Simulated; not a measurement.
# Relaxation around K on the Al site in Al₂O₃

K on the Al site in Al₂O₃, a crystal with space group R3̄c: charge state +1, in a supercell of 80 atoms whose total spin moment was set to 3 μB. The atoms were relaxed with PBEsol.

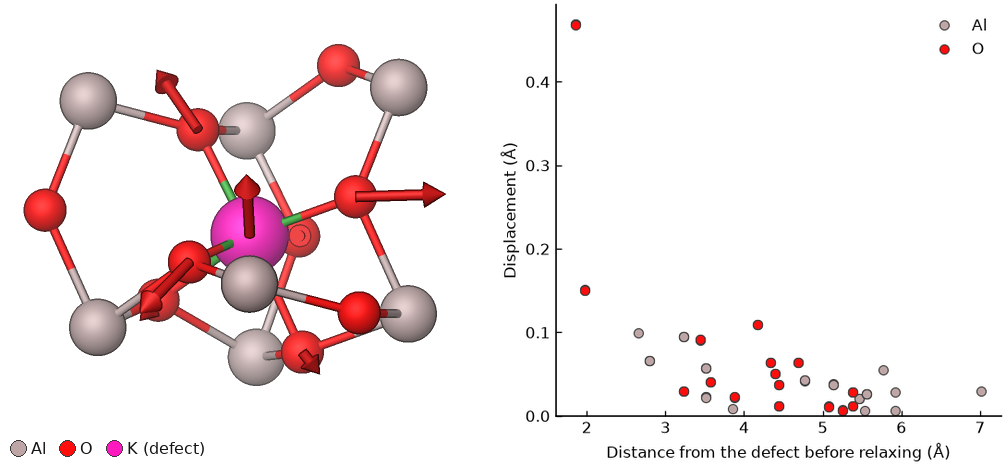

Left: the surroundings of the defect before relaxing, with arrows 3 times as long as the displacements. Right: how far each other atom moves.

The nearest neighbours of the K atom are six O. Their distance from it grows from 1.92 to 2.30 Å on average. K itself leaves the site's centre by 0.44 Å. The largest displacement of another atom is 0.47 Å; beyond 4.8 Å, half the shortest distance between a defect and its periodic image, no atom moves by more than 0.06 Å.

Measured cost: 3.7 min on 4 threads of Arm Neoverse V1, shared host (relaxation of atoms, PBEsol, spin-polarised, KAl31O48, 80 atoms, charge +1, k-mesh 1×1×1, cutoff 420 eV).
